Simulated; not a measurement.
## Run report: Si₂H₇ClO₃F₂, single-point calculation

Si₂H₇ClO₃F₂, computed with RKS PBE0-D4/def2-TZVPP.

The geometry is a transition state. The reaction was set up to form Si1–O8, H7–O10 and O2–H9 and to break Si1–O2, H7–O8 and H9–O10 (atoms counted from 1 in the order of the input); sticks are drawn by distance alone. The geometry comes from this level: PBE0-D4/def2-TZVP.

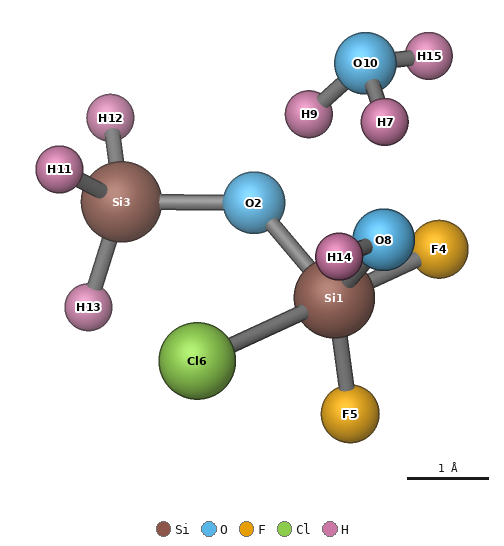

Figure 1. The structure as given in the input (ball-and-stick view, seen at a tilt; atoms are numbered from 1 in the order of the input). Bond lengths as drawn: Cl–Si 2.22 Å, F–Si 1.59 to 1.65 Å, H–O 0.96 to 1.11 Å, H–Si 1.48 to 1.49 Å and O–Si 1.68 to 1.72 Å.

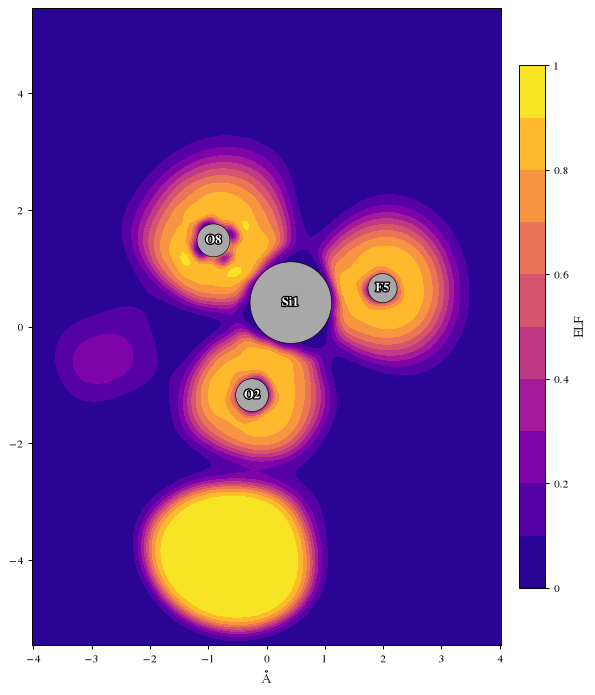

Figure 2. ELF on the plane of atoms F5, Si1 and O8. Grey discs, where drawn, cover atomic cores. The section cuts through Si, O and F sites. Si–F (1.59 Å): the ELF peaks at about 0.85 between the atoms. Si–O (1.70 Å): the ELF peaks at about 0.90 between the atoms, which marks a shared but strongly polarised pair.

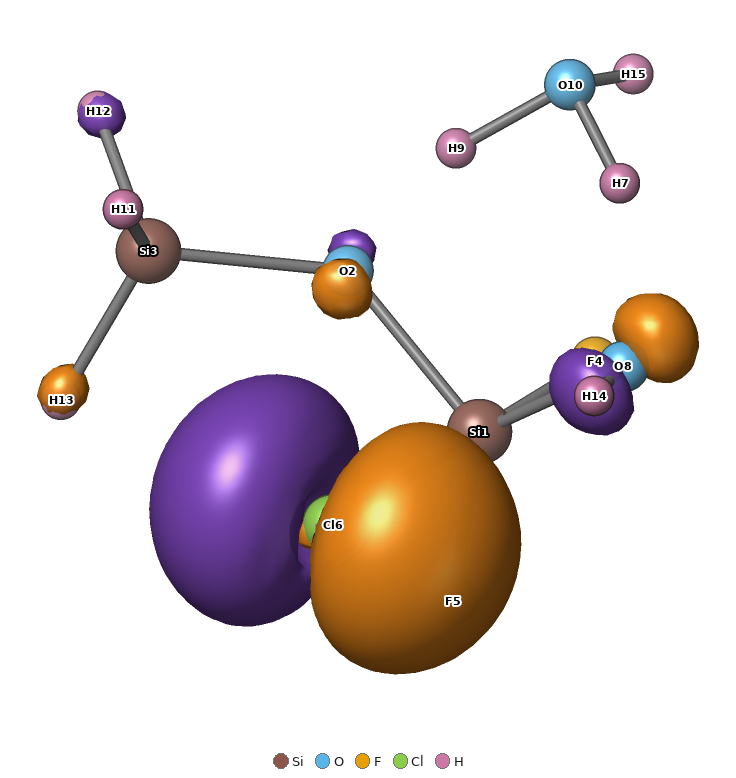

Figure 3. One frontier orbital at ±0.15 Å⁻³ᐟ² (orange and purple are the two phases), seen at a tilt. The HOMO−1, at −8.46 eV.

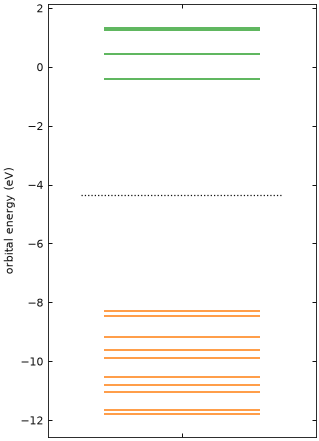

Figure 4. Orbital energies near the frontier; the dotted line parts filled from empty levels, and levels within 0.02 eV of each other stand side by side. Highest filled −8.29 eV, lowest empty −0.42 eV, 7.87 eV apart.

The input that produced these results follows, with the program's output.

### The input
```yaml
crystal:
  periodic: [false, false, false]
  atoms:
    - {symbol: Si, position_ang: [-1.217977, -0.114885, 0.412161]}
    - {symbol: O, position_ang: [0.113299, -0.169423, -0.676084]}
    - {symbol: Si, position_ang: [0.600446, 0.893341, -1.886333]}
    - {symbol: F, position_ang: [-1.166948, -1.759285, 0.546577]}
    - {symbol: F, position_ang: [-2.722286, -0.140802, -0.105268]}
    - {symbol: Cl, position_ang: [-1.267452, 2.098598, 0.326875]}
    - {symbol: H, position_ang: [0.762215, -0.806026, 1.681282]}
    - {symbol: O, position_ang: [-0.547142, -0.022904, 1.974494]}
    - {symbol: H, position_ang: [0.983967, -0.838876, 0.109849]}
    - {symbol: O, position_ang: [1.433713, -1.258154, 1.035017]}
    - {symbol: H, position_ang: [1.379978, 2.016931, -1.324526]}
    - {symbol: H, position_ang: [1.492598, 0.063084, -2.735124]}
    - {symbol: H, position_ang: [-0.573344, 1.341775, -2.659369]}
    - {symbol: H, position_ang: [-0.471066, 0.894415, 2.259338]}
    - {symbol: H, position_ang: [1.199798, -2.197988, 1.041212]}
basis:
  gaussian: {orbitals: def2-TZVPP}
hamiltonian: {xc: pbe0, dispersion: d4}
output: {orbitals: {seedname: orbitals}}
```

Launch command:
```bash
dft run in.yaml --threads 4 --pin off --events-out ev --progress --plain --max-ram 66560MiB --backend cuda --devices 0, --max-vram 37GiB
```

### What the program printed
```
Functional definition: PBE0
  name "PBE0"
  cite "Adamo & Barone, J. Chem. Phys. 110, 6158 (1999) doi:10.1063/1.478522"
  cite "Perdew, Burke & Ernzerhof, Phys. Rev. Lett. 77, 3865 (1996) doi:10.1103/PhysRevLett.77.3865"
  parent pbe
  parameter a = 0.25
  parameter kappa = 0.804
  parameter beta = 0.06672455060314922
  exchange = (1 - a)*pbe_x(kappa = kappa, mu = beta*pi^2/3) + a*exact_x
  correlation = pbe_c(beta = beta)
2085 factors; their error is unknown
mean field evaluation 1: about -39947.7701 eV, gradient 8.4e1 eV
mean field evaluation 2: about -39937.4562 eV, gradient 1.2e2 eV
mean field evaluation 4: about -39957.9334 eV, gradient 4.9e0 eV
mean field evaluation 8: about -39957.9726 eV, gradient 1.0e-1 eV
mean field evaluation 16: about -39958.0682 eV, gradient 7.6e-5 eV
mean field -39958.06821026 eV, -1468.4319221757 hartree, gradient 3.5e-5 eV, S^2 0.000000; 0 other end points of the search recorded, 0 dependent functions left out
reference -39958.06824560 eV, -1468.4319234745 hartree; 47, 47 occupied and 332, 332 virtual orbitals, 2085 factors
Total energy: -39958.45197392 eV, -1468.4460252300 hartree
```

### Key numbers

```csv
quantity,value
outcome,converged
total energy,−39958.4520 eV
mean-field energy,−39958.0682 eV
dispersion energy,−0.3837 eV
SCF solution under orbital rotations,stable
HOMO,−8.29 eV
LUMO,−0.42 eV
hardware,"4 CPU threads and a GPU, shared host"
wall time,2.9 s (CPU time 4.1 s)
peak memory,0.89 GiB
```

Hardware used: one NVIDIA H100 GPU, with 4 threads of AMD EPYC 7R13. The machine and GPU were shared with other jobs. The program was a development build.
